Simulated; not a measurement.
**CO (singlet): correlated methods under varied settings**

What do other methods and options give for CO (singlet) at this geometry, and how long do they take?

The runs use an electronic-structure code, Gaussian basis; the settings change from run to run.

10 further runs of the same task are left out: 4 that didn't finish, 6 set aside as unsound or not needed. Runs told in other sessions of the task aren't counted.

## Step 1: The system

The geometry is a PBE0/def2-TZVP stationary point (not a proven minimum) of the parent state, kept for this charge and spin.

2 atoms, charge 0, spin multiplicity 1.

Atoms are counted from 1 here; the program's logs count them from 0.

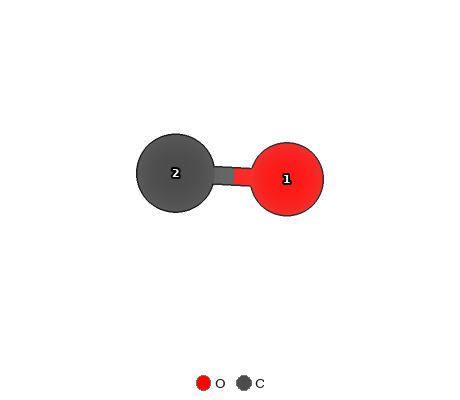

The geometry (oxygen red, carbon dark grey); atoms are numbered from 1 in the order of the file.

## Step 2: CCSD(T) on UHF/6-31G

Input file in.yaml:

```yaml
crystal:
  periodic: [false, false, false]
  atoms:
    - {symbol: O, position_ang: [0.000000, 0.000000, 0.000000]}
    - {symbol: C, position_ang: [0.000000, 0.000000, 1.195530]}
basis:
  gaussian: {orbitals: 6-31G}
magnetization: {spin_polarized: true, initial_magnetization: 0}
correlation: {method: ccsd_t, electrons: outside_noble_gas, diis_vectors: 2}
```

Started as:

```
> dft run in.yaml --threads 1 --pin off --events-out ev --progress --plain --max-ram 2393MiB
```

Log:

```text
Functional definition: HF
  name "HF"
  cite "Fock, Z. Phys. 61, 126 (1930) doi:10.1007/BF01340294"
  parent pbe
  exchange = exact_x
  correlation = 0
203 factors; integrals over basis functions are off by at most 2.0e-4 eV
mean field evaluation 1: about -3064.0121 eV, gradient 1.9e1 eV
mean field evaluation 2: about -3064.0216 eV, gradient 1.9e1 eV
mean field evaluation 4: about -3065.5847 eV, gradient 9.2e-1 eV
mean field evaluation 8: about -3065.5911 eV, gradient 4.9e-4 eV
mean field evaluation 16: about -3065.5911 eV, gradient 8.8e-6 eV
mean field -3065.59112045 eV, -112.6583957442 hartree, gradient 8.8e-6 eV, S^2 0.000000; 0 other end points of the search recorded, 0 dependent functions left out
2 core orbitals not correlated: weight in the atoms' cores, before any rotation towards them, 1.000 or more for the frozen orbitals, at most 0.000 for the correlated occupied ones
reference -3065.59112045 eV, -112.6583957442 hartree; 5, 5 occupied and 11, 11 virtual orbitals, 203 factors
second order -6.05996211 eV of doubles, -0.00000000 eV of singles
cycle   1  -5.42205051 eV  change    6.4e-1 eV  update   1.3e-1
cycle   2  -5.80588612 eV  change   -3.8e-1 eV  update   4.4e-2
cycle   3  -5.88781656 eV  change   -8.2e-2 eV  update   1.8e-2
cycle   4  -5.88622110 eV  change    1.6e-3 eV  update   3.3e-3
cycle   5  -5.89042337 eV  change   -4.2e-3 eV  update   1.1e-3
cycle   6  -5.88874995 eV  change    1.7e-3 eV  update   3.2e-4
cycle   7  -5.88890426 eV  change   -1.5e-4 eV  update   1.0e-4
cycle   8  -5.88870890 eV  change    2.0e-4 eV  update   4.0e-5
cycle   9  -5.88865898 eV  change    5.0e-5 eV  update   1.7e-5
cycle  10  -5.88864470 eV  change    1.4e-5 eV  update   6.5e-6
cycle  11  -5.88864023 eV  change    4.5e-6 eV  update   2.9e-6
perturbative correction -0.27448715 eV, -0.0100872166 hartree
Total energy: -3071.75424782 eV, -112.8848864976 hartree
```

Wall time 0.27 s (1 thread of Arm Neoverse V1, shared host).

From the report: ⟨S²⟩ of the determinant 0.000 (pure singlet: 0.00); correlation -6.1631 eV; T1 0.026; largest double amplitude 0.09.

## Step 3: CCSD(T) on RHF/cc-pVDZ

Input file in.yaml:

```yaml
crystal:
  periodic: [false, false, false]
  atoms:
    - {symbol: O, position_ang: [0.000000, 0.000000, 0.000000]}
    - {symbol: C, position_ang: [0.000000, 0.000000, 1.195530]}
basis:
  gaussian: {orbitals: cc-pVDZ}
magnetization: {spin_polarized: false}
correlation: {method: ccsd_t, electrons: outside_noble_gas}
scf: {lower_state_search: full}
```

The command is unchanged.

Log (excerpt; [...] marks lines left out):

```text
Functional definition: HF
  name "HF"
  cite "Fock, Z. Phys. 61, 126 (1930) doi:10.1007/BF01340294"
  parent pbe
[...]
262 factors; integrals over basis functions are off by at most 1.2e-3 eV
[...]
mean field -3067.63667120 eV, -112.7335683476 hartree, gradient 1.3e-6 eV, S^2 0.000000; 0 other end points of the search recorded, 0 dependent functions left out
2 core orbitals not correlated: weight in the atoms' cores, before any rotation towards them, 1.000 or more for the frozen orbitals, at most 0.000 for the correlated occupied ones
reference -3067.63667120 eV, -112.7335683476 hartree; 5, 5 occupied and 21, 21 virtual orbitals, 262 factors
second order -8.13383107 eV of doubles, -0.00000000 eV of singles
cycle   1  -7.81013051 eV  change    3.2e-1 eV  update   1.1e-1
[...]
cycle   9  -8.26972945 eV  change    1.1e-5 eV  update   2.7e-6
perturbative correction -0.34274599 eV, -0.0125956828 hartree
Total energy: -3076.24914663 eV, -113.0500709822 hartree
```

Wall time 0.18 s (1 thread of Arm Neoverse V1, shared host).

From the report: correlation -8.6125 eV; T1 0.024; largest double amplitude 0.08.

## Step 4: NEVPT4(SD)(10,6)/6-31G

Input file in.yaml:

```yaml
crystal:
  periodic: [false, false, false]
  atoms:
    - {symbol: O, position_ang: [0.000000, 0.000000, 0.000000]}
    - {symbol: C, position_ang: [0.000000, 0.000000, 1.195530]}
basis:
  gaussian: {orbitals: 6-31G}
correlation: {method: fic_nevpt4_sd, electrons: all, active_space: {window: {electrons: 10, orbitals: 6}}}
accuracy: high
```

Launched as before.

Log:

```text
Functional definition: HF
  name "HF"
  cite "Fock, Z. Phys. 61, 126 (1930) doi:10.1007/BF01340294"
  parent pbe
  exchange = exact_x
  correlation = 0
356 factors; integrals over basis functions are off by at most 2.4e-9 eV
mean field evaluation 1: about -3064.0121 eV, gradient 2.7e1 eV
mean field evaluation 2: about -3064.0218 eV, gradient 2.7e1 eV
mean field evaluation 4: about -3065.5849 eV, gradient 1.3e0 eV
mean field evaluation 8: about -3065.5913 eV, gradient 7.1e-4 eV
mean field -3065.59130453 eV, -112.6584025091 hartree, gradient 1.7e-8 eV, S^2 0.000000; 0 other end points of the search recorded, 0 dependent functions left out
reference -3065.59130453 eV, -112.6584025091 hartree; 7, 7 occupied and 11, 11 virtual orbitals, 356 factors
state -3066.49646279 eV, -112.6916664615 hartree
state -3066.49646279 eV, -112.6916664615 hartree; corrected -3071.53730176 eV, -112.8769138769 hartree
Total energy: -3071.53730176 eV, -112.8769138769 hartree
```

Wall time 0.66 s (1 thread of Arm Neoverse V1, shared host).

From the report: 14 determinants; active occupations 2.00, 2.00, 2.00, 1.99, 1.94, 0.07.

## Step 5: BCCD on UHF/6-31G*

Input file in.yaml:

```yaml
crystal:
  periodic: [false, false, false]
  atoms:
    - {symbol: O, position_ang: [0.000000, 0.000000, 0.000000]}
    - {symbol: C, position_ang: [0.000000, 0.000000, 1.195530]}
basis:
  gaussian: {orbitals: "6-31G*"}
magnetization: {spin_polarized: true, initial_magnetization: 0}
correlation: {method: bccd, electrons: valence}
output: {forces: true}
```

Launched as before.

Log (excerpt; [...] marks lines left out):

```text
Functional definition: HF
  name "HF"
  cite "Fock, Z. Phys. 61, 126 (1930) doi:10.1007/BF01340294"
  parent pbe
[...]
272 factors; integrals over basis functions are off by at most 8.1e-4 eV
[...]
mean field -3067.33452827 eV, -112.7224647998 hartree, gradient 1.2e-6 eV, S^2 0.000000; 0 other end points of the search recorded, 0 dependent functions left out
2 core orbitals not correlated: weight in the atoms' cores, before any rotation towards them, 1.000 or more for the frozen orbitals, at most 0.000 for the correlated occupied ones
reference -3067.33452827 eV, -112.7224647998 hartree; 5, 5 occupied and 23, 23 virtual orbitals, 272 factors
second order -8.02895177 eV of doubles, -0.00000000 eV of singles
cycle   1  -7.62072343 eV  change    4.1e-1 eV  update   1.1e-1
[...]
cycle  11  -8.08451198 eV  change    1.5e-7 eV  update   2.9e-7
[...]
Total energy: -3075.41904025 eV, -113.0195651351 hartree
Atom 0 at     0.000000     0.000000     0.000000 Å, force    -0.000000    -0.000000     5.748946 eV/Å
Atom 1 at     0.000000     0.000000     1.195530 Å, force    -0.000000     0.000000    -5.748946 eV/Å
Dipole moment:    -0.000000     0.000000     0.042278 e Å
```

Run time: 0.99 s. Hardware: 1 thread of Arm Neoverse V1, shared host.

From the report: ⟨S²⟩ of the determinant 0.000 (pure singlet: 0.00); correlation -8.0845 eV; largest double amplitude 0.08.

## Step 6: CCSD(T)/aug-cc-pVDZ

Input file in.yaml:

```yaml
crystal:
  periodic: [false, false, false]
  atoms:
    - {symbol: O, position_ang: [0.000000, 0.000000, 0.000000]}
    - {symbol: C, position_ang: [0.000000, 0.000000, 1.195530]}
basis:
  gaussian: {orbitals: aug-cc-pVDZ}
magnetization: {spin_polarized: false}
hamiltonian: {xc: {name: PBE}, pseudopotentials: {relativity: none}}
correlation: {method: ccsd_t, electrons: outside_noble_gas, diis_vectors: 2}
```

Same command.

Log (excerpt; [...] marks lines left out):

```text
Functional definition: PBE
  name "PBE"
  cite "Perdew, Burke & Ernzerhof, Phys. Rev. Lett. 77, 3865 (1996) doi:10.1103/PhysRevLett.77.3865"
  parent pbe
[...]
459 factors; integrals over basis functions are off by at most 8.4e-4 eV
[...]
mean field -3080.30956994 eV, -113.1992887866 hartree, gradient 1.4e-6 eV, S^2 0.000000; 0 other end points of the search recorded, 0 dependent functions left out
2 core orbitals not correlated: weight in the atoms' cores, before any rotation towards them, 1.000 or more for the frozen orbitals, at most 0.000 for the correlated occupied ones
reference -3067.30230958 eV, -112.7212807850 hartree; 5, 5 occupied and 39, 39 virtual orbitals, 459 factors
second order -9.12315646 eV of doubles, -0.39601211 eV of singles
cycle   1  -8.40092189 eV  change     1.1e0 eV  update   1.4e-1
[...]
cycle  12  -8.99178823 eV  change    7.7e-7 eV  update   1.2e-6
perturbative correction -0.45913321 eV, -0.0168728343 hartree
Total energy: -3076.75323103 eV, -113.0685957420 hartree
```

Wall time 0.75 s (1 thread of Arm Neoverse V1, shared host).

From the report: correlation -9.4509 eV; T1 0.011; largest double amplitude 0.04. The orbitals are Kohn-Sham ones, so correlation energy and T1 don't compare with those on Hartree-Fock orbitals.

## Step 7: BCCD on RHF/6-31G*

Input file in.yaml:

```yaml
crystal:
  periodic: [false, false, false]
  atoms:
    - {symbol: O, position_ang: [0.000000, 0.000000, 0.000000]}
    - {symbol: C, position_ang: [0.000000, 0.000000, 1.195530]}
basis:
  gaussian: {orbitals: "6-31G*"}
magnetization: {spin_polarized: false}
correlation: {method: bccd, electrons: all}
accuracy: high
scf: {lower_state_search: off}
```

The command is unchanged.

Log (excerpt; [...] marks lines left out):

```text
Functional definition: HF
  name "HF"
  cite "Fock, Z. Phys. 61, 126 (1930) doi:10.1007/BF01340294"
  parent pbe
[...]
522 factors; integrals over basis functions are off by at most 3.3e-9 eV
[...]
mean field -3067.33456661 eV, -112.7224662087 hartree, gradient 1.1e-8 eV, S^2 0.000000; 0 other end points of the search recorded, 0 dependent functions left out
reference -3067.33456661 eV, -112.7224662087 hartree; 7, 7 occupied and 23, 23 virtual orbitals, 522 factors
second order -8.21397571 eV of doubles, -0.00000000 eV of singles
cycle   1  -7.79297322 eV  change    4.2e-1 eV  update   1.1e-1
[...]
cycle  19  -8.25878425 eV  change  -8.0e-11 eV  update  5.2e-10
Total energy: -3075.59335085 eV, -113.0259709317 hartree
Checks for a lower state left out: stability, starts, cluster_reference, orbital_swaps, neighbouring_geometries, increment
```

It took 0.45 s on 1 thread of Arm Neoverse V1, shared host.

From the report: correlation -8.2588 eV; largest double amplitude 0.08.

## Step 8: MRCISD+Q(2,6)/6-31G

Input file in.yaml:

```yaml
crystal:
  periodic: [false, false, false]
  atoms:
    - {symbol: O, position_ang: [0.000000, 0.000000, 0.000000]}
    - {symbol: C, position_ang: [0.000000, 0.000000, 1.195530]}
basis:
  gaussian: {orbitals: 6-31G}
hamiltonian: {pseudopotentials: {relativity: scalar}}
correlation: {method: fic_mrcisd_q, electrons: outside_noble_gas, active_space: {window: {electrons: 2, orbitals: 6}}}
```

Same command.

Log (excerpt; [...] marks lines left out):

```text
Functional definition: HF
  name "HF"
  cite "Fock, Z. Phys. 61, 126 (1930) doi:10.1007/BF01340294"
  parent pbe
[...]
203 factors; integrals over basis functions are off by at most 2.0e-4 eV
[...]
mean field -3067.31103038 eV, -112.7216012684 hartree, gradient 1.8e-6 eV, S^2 0.000000; 0 other end points of the search recorded, 0 dependent functions left out
reference -3067.31103038 eV, -112.7216012684 hartree; 7, 7 occupied and 11, 11 virtual orbitals, 203 factors
state -3068.14714569 eV, -112.7523279394 hartree
contracted CI cycle   1: correlation 0.00000000 eV, 0.0000000000 hartree, residual 1.99e1 eV
contracted CI cycle   2: correlation -4.27743587 eV, -0.1571928689 hartree, residual 4.99e0 eV
contracted CI cycle   3: correlation -4.71787536 eV, -0.1733787217 hartree, residual 1.96e0 eV
contracted CI cycle   4: correlation -4.78788528 eV, -0.1759515386 hartree, residual 8.56e-1 eV
contracted CI cycle   5: correlation -4.79945819 eV, -0.1763768352 hartree, residual 3.28e-1 eV
[...]
contracted CI cycle   7: correlation -4.97652864 eV, -0.1828840544 hartree, residual 1.98e-2 eV
contracted CI cycle   8: correlation -4.97653513 eV, -0.1828842927 hartree, residual 5.61e-3 eV
contracted CI cycle   9: correlation -4.97653563 eV, -0.1828843113 hartree, residual 1.52e-3 eV
contracted CI cycle  10: correlation -4.97653567 eV, -0.1828843127 hartree, residual 4.49e-4 eV
state -3067.98150642 eV, -112.7462408082 hartree; corrected -3073.33804720 eV, -112.9430900513 hartree
state -3067.98150642 eV, -112.7462408082 hartree; corrected -3073.33804720 eV, -112.9430900513 hartree
the orbitals are reached from a further start. From the first start the search ends at -3068.14714569 eV, -112.7523279394 hartree
WARN: 1 active orbitals are nearly empty or full. The corrections depend on them more than the energy does, and are more stable in an active space without them
WARN: the results are in doubt because another end's mean lies 0.166 eV lower, and its corrected mean 0.008 eV higher
Total energy: -3073.33804720 eV, -112.9430900513 hartree
Relativity: scalar
In doubt: another end's mean lies 0.166 eV lower, and its corrected mean 0.008 eV higher
```

It took 1.8 s on 1 thread of Arm Neoverse V1, shared host.

From the report: 18 determinants; active occupations 1.95, 0.02, 0.02, 0.01, 0.00, 0.00. Mind the lines of doubt at the end of the log.

## Step 9: CASCI(6,4)/6-31G*

Input file in.yaml:

```yaml
crystal:
  periodic: [false, false, false]
  atoms:
    - {symbol: O, position_ang: [0.000000, 0.000000, 0.000000]}
    - {symbol: C, position_ang: [0.000000, 0.000000, 1.195530]}
basis:
  gaussian: {orbitals: "6-31G*"}
correlation: {active_space: {window: {electrons: 6, orbitals: 4}, fixed_orbitals: true, states: [{multiplicity: 1, weights: [1, 1]}, {multiplicity: 3, weights: [1]}]}}
scf: {lower_state_search: off}
```

Same command.

Log (excerpt; [...] marks lines left out):

```text
Functional definition: HF
  name "HF"
  cite "Fock, Z. Phys. 61, 126 (1930) doi:10.1007/BF01340294"
  parent pbe
[...]
463 factors; integrals over basis functions are off by at most 1.3e-7 eV
[...]
mean field -3067.33456657 eV, -112.7224662074 hartree, gradient 2.0e-6 eV, S^2 0.000000; 0 other end points of the search recorded, 0 dependent functions left out
reference -3067.33456657 eV, -112.7224662074 hartree; 7, 7 occupied and 23, 23 virtual orbitals, 463 factors
state -3067.79699011 eV, -112.7394599590 hartree
state -3058.89012694 eV, -112.4121387748 hartree
state -3061.24525761 eV, -112.4986882307 hartree
WARN: the results are in doubt because the space or a class takes a part of the degenerate orbitals at 3.6497 eV
Total energy: -3062.64412489 eV, -112.5500956549 hartree
In doubt: the space or a class takes a part of the degenerate orbitals at 3.6497 eV
Checks for a lower state left out: stability, starts, cluster_reference, orbital_swaps, neighbouring_geometries, increment
```

It took 0.12 s on 1 thread of Arm Neoverse V1, shared host.

From the report: 6 determinants; active occupations (of the averaged states) 1.98, 1.67, 1.66, 0.69. The program marks this result as in doubt; its last lines say why.

## Step 10: NEVPT4(SD)(4,3)/6-31G

Input file in.yaml:

```yaml
crystal:
  periodic: [false, false, false]
  atoms:
    - {symbol: O, position_ang: [0.000000, 0.000000, 0.000000]}
    - {symbol: C, position_ang: [0.000000, 0.000000, 1.195530]}
basis:
  gaussian: {orbitals: 6-31G}
correlation: {method: fic_nevpt4_sd, electrons: outside_noble_gas, active_space: {window: {electrons: 4, orbitals: 3}}}
scf: {lower_state_search: light}
```

Launched as before.

Log:

```text
Functional definition: HF
  name "HF"
  cite "Fock, Z. Phys. 61, 126 (1930) doi:10.1007/BF01340294"
  parent pbe
  exchange = exact_x
  correlation = 0
203 factors; integrals over basis functions are off by at most 2.0e-4 eV
mean field evaluation 1: about -3064.0121 eV, gradient 2.7e1 eV
mean field evaluation 2: about -3064.0216 eV, gradient 2.7e1 eV
mean field evaluation 4: about -3065.5847 eV, gradient 1.3e0 eV
mean field evaluation 8: about -3065.5911 eV, gradient 7.1e-4 eV
mean field -3065.59112045 eV, -112.6583957442 hartree, gradient 1.8e-6 eV, S^2 0.000000; 0 other end points of the search recorded, 0 dependent functions left out
reference -3065.59112045 eV, -112.6583957442 hartree; 7, 7 occupied and 11, 11 virtual orbitals, 203 factors
state -3066.47991175 eV, -112.6910582223 hartree
state -3066.47991175 eV, -112.6910582223 hartree; corrected -3071.58164694 eV, -112.8785435322 hartree
Total energy: -3071.58164694 eV, -112.8785435322 hartree
```

It took 0.33 s on 1 thread of Arm Neoverse V1, shared host.

From the report: 5 determinants; active occupations 1.99, 1.94, 0.07.

## Step 11: The runs in one table

Where basis and cores are those of an earlier FCI/6-31G run (-3071.7927 eV), and the records show the same count of frozen orbitals and kind of state, the miss against it is given; a blank cell means that this couldn't be shown. † marks a result that the program doubts.

| level | correlated | functions | energy (eV) | from FCI (meV) | time |
| --- | --- | --- | --- | --- | --- |
| CCSD(T) on UHF/6-31G | outside noble gas | 18 | -3071.7542 | 38.5 | 0.27 s |
| CCSD(T) on RHF/cc-pVDZ | outside noble gas | 28 | -3076.2491 |  | 0.18 s |
| NEVPT4(SD)(10,6)/6-31G | all | 18 | -3071.5373 |  | 0.66 s |
| BCCD on UHF/6-31G* | valence | 30 | -3075.4190 |  | 0.99 s |
| CCSD(T)/aug-cc-pVDZ (on PBE orbitals) | outside noble gas | 46 | -3076.7532 |  | 0.75 s |
| BCCD on RHF/6-31G* | all | 30 | -3075.5934 |  | 0.45 s |
| MRCISD+Q(2,6)/6-31G (relativity set) † | outside noble gas | 18 | -3073.3380 |  | 1.8 s |
| CASCI(6,4)/6-31G* (mean of several states) † |  | 30 | -3062.6441 |  | 0.12 s |
| NEVPT4(SD)(4,3)/6-31G | outside noble gas | 18 | -3071.5816 | 211.1 | 0.33 s |

## Step 12: Results

| quantity | value |
| --- | --- |
| runs | 9 |
| quickest | CASCI(6,4)/6-31G* (mean of several states) †, 0.12 s |
| slowest | MRCISD+Q(2,6)/6-31G (relativity set) †, 1.8 s |

What this shows: Total energies in different bases, with other cores or another treatment of relativity can't be set against each other. MRCISD+Q(2,6)/6-31G (relativity set) † took 15 times as long as CASCI(6,4)/6-31G* (mean of several states) †; the jobs differ in more than the method. Among the correlated runs with a miss given, it spans +38 to +211 meV.
